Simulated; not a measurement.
# MgTe: from ε₂ to the dielectric constant ε∞

MgTe in the hexagonal space group P6₃mc; a = 4.520 Å and c = 7.330 Å. The run used PBE, from independent transitions between the bands, on a mesh of 3 × 3 × 2 k-points, with Gaussian lines of 0.25 eV full width. The field points along the optic axis.

By the Kramers–Kronig relation, ε₂ at all energies fixes ε₁ at zero, which with the ions held still is ε∞.

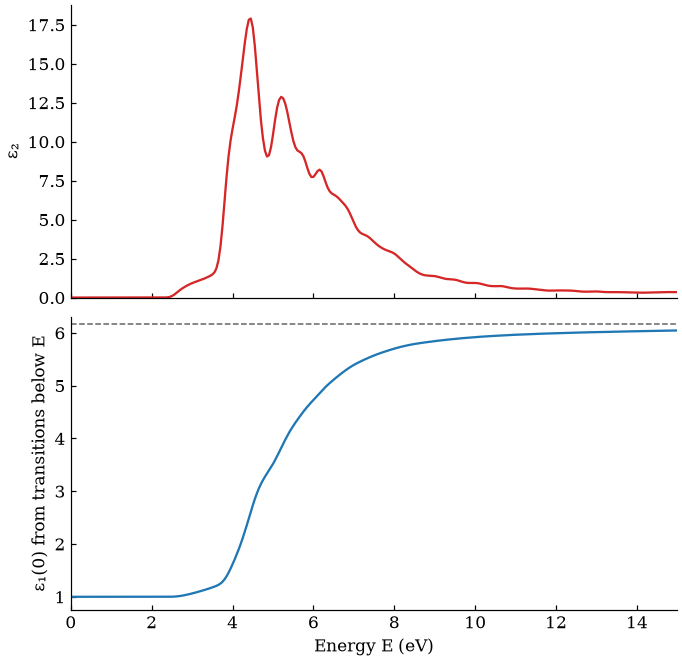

The lower curve adds up the transitions by ε₁(0) = 1 + (2/π) ∫ ε₂(E)/E dE, from zero to the energy on the axis. The dashed line marks where the run's own curve of ε₁ starts, 6.17. Half of what exceeds 1 is reached at 5.0 eV; transitions above 8 eV add 0.47. The integral ends at 6.05, so a small part comes from transitions beyond the plot. Weighted with E instead of 1/E, the same integral counts electrons: up to 15 eV it comes to 7.6 electrons for each MgTe.

Local fields, left out here, as a rule lower ε∞. The attraction between electron and hole is left out; it would move strength to lower energies. PBE as a rule gives too small a gap, while the missing spin–orbit coupling, sizeable for Te, as a rule widens it.

Values given without a source come from calculations.

Measured cost: 13 s on 4 threads of Arm Neoverse V2, shared host (SCF and optical response, PBE, MgTe, 4 atoms, k-mesh 6×6×3, cutoff 420 eV, dense mesh 3×3×2).
